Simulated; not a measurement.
# Atomic motion in the optical modes of BiTeI

BiTeI, trigonal, space group P3m1 (No. 156), with a = 4.336 Å and c = 6.878 Å. Drawn are two of the zone-centre modes. The arrows give direction and relative size of each atom's displacement. Modes computed with PBEsol by linear response, at the computed lattice constants.

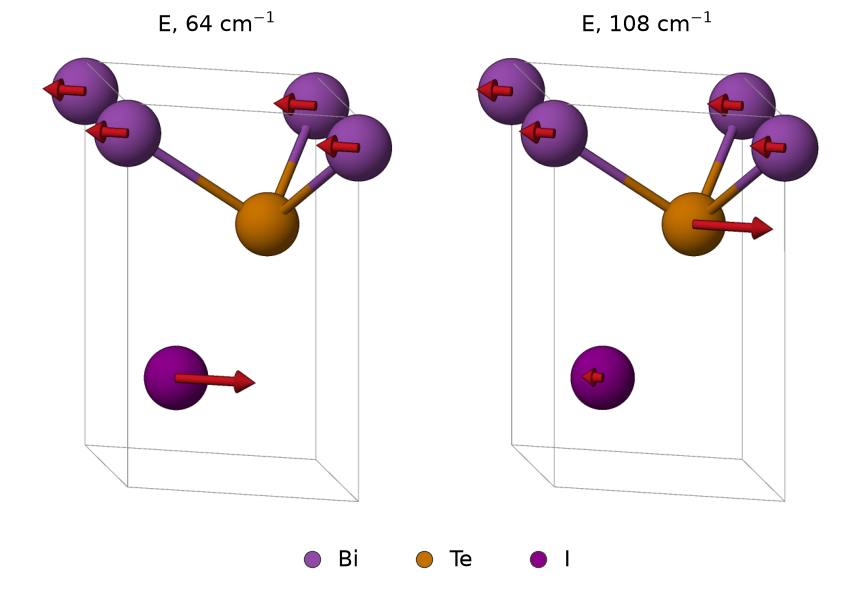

- The E mode at 64 cm⁻¹ is twofold, so the motion can also point elsewhere; in it I has 67 % of the kinetic energy.
- The E mode at 108 cm⁻¹ is twofold, so the motion can also point elsewhere; in it Te has 72 % of the kinetic energy.

Its layers are held together partly by dispersion forces, which PBEsol leaves out, so spacings and soft modes between them are uncertain.

Measured cost: 53 s on 8 threads of Arm Neoverse N1, shared host (DFPT phonons, PBEsol, BiTeI, 3 atoms, k-mesh 9×9×4, cutoff 420 eV).
